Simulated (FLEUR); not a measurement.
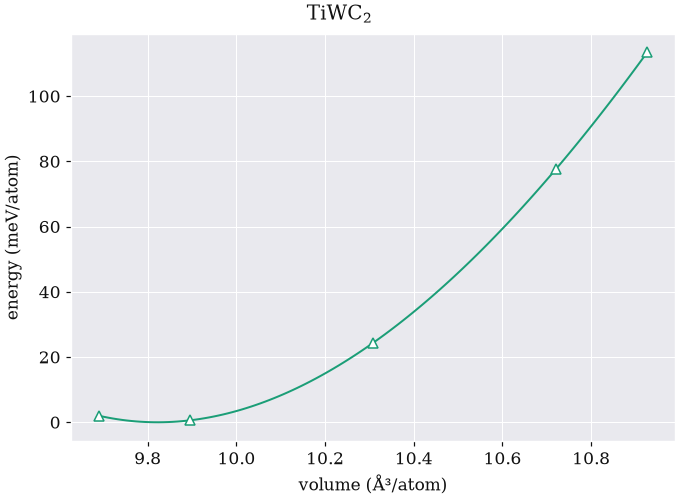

The plot gives the computed energy against volume for TiWC₂, space group R-3m (No. 166).

The given structure:
```cif
data_structure
_symmetry_space_group_name_H-M 'P 1'
_symmetry_Int_Tables_number 1
_cell_length_a 5.3570
_cell_length_b 5.3570
_cell_length_c 5.3570
_cell_angle_alpha 33.289
_cell_angle_beta 33.289
_cell_angle_gamma 33.289
_cell_volume 41.23
loop_
_atom_site_label
_atom_site_type_symbol
_atom_site_fract_x
_atom_site_fract_y
_atom_site_fract_z
_atom_site_occupancy
W1 W 0.00000 0.00000 0.00000 1
Ti1 Ti 0.50000 0.50000 0.50000 1
C1 C 0.75063 0.75063 0.75063 1
C2 C 0.24937 0.24937 0.24937 1
```

Calculation (FLEUR MaX-R8.1 (later development tree)): all-electron LAPW DFT, no spin polarisation; energies at scaled volumes of the given cell, shape and fractions fixed, counted from the fit's minimum, third-order Birch-Murnaghan fit. Level: LDA.

```csv
setting,value
k mesh,10×10×10
occupations,Fermi–Dirac
smearing width,0.05 eV
potentials,all electron
program settings,"basis FLAPW, kmax 4.69 1/bohr"
```

The numbers behind the figure:

```
volume (Å³/atom)  energy (meV/atom)
            9.69                  2
            9.90                  1
           10.31                 24
           10.72                 78
           10.93                113
```

Keep in mind: shape and atomic fractions are frozen while scaling, which makes layered, chain and framework solids too stiff.
